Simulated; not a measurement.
# How KI expands on heating

KI in the cubic space group Fm3̄m; a = 6.817 Å. Computed with LDA phonons in the quasi-harmonic approximation.

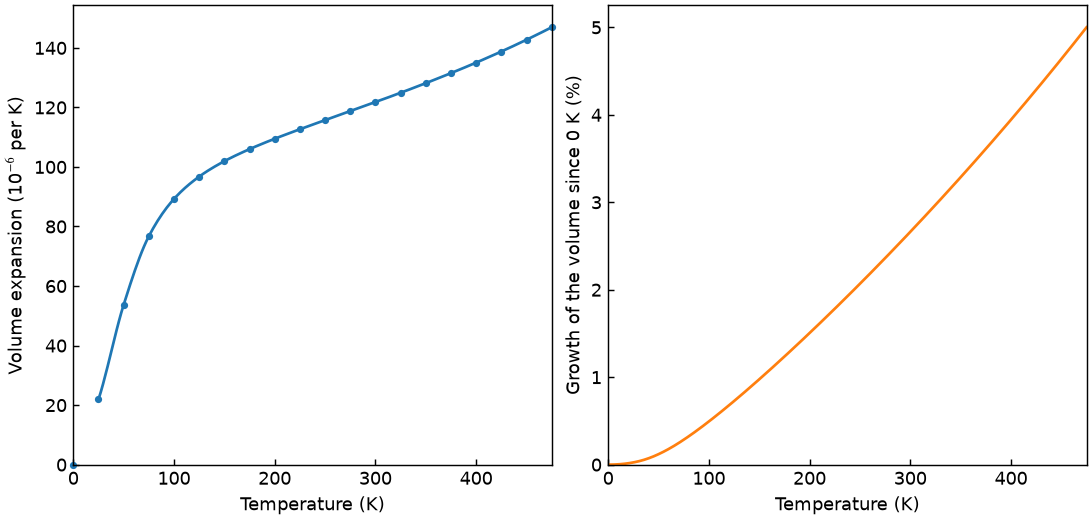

At 300 K the volume grows by 121.8 × 10⁻⁶ per kelvin, which is 40.6 × 10⁻⁶ for a length. From 0 to 475 K the volume grows by 5.00 % in all. The quasi-harmonic approximation behind this lets the phonons depend on the volume and on nothing else, which fails near melting.

Wall times in the study that this comes from, which may hold more runs than are used here (unnamed code, LDA, KI, 2 atoms), all on 4 threads of Arm Neoverse V2, shared host:

| run | k-mesh | cutoff | q-mesh | runs | wall time |
| --- | --- | --- | --- | --- | --- |
| SCF | 4×4×4 | 420 eV | – | 1 | 0.37 s |
| cell relaxation | 6×6×6 | 420 eV | – | 2 | 0.94 to 2.4 s each |
| cell relaxation | 8×8×8 | 420 eV | – | 1 | 2.5 s |
| cell relaxation | 8×8×8 | 550 eV | – | 1 | 1.8 s |
| DFPT phonons and thermal expansion | 8×8×8 | 550 eV | 4×4×4 | 1 | 26 min |
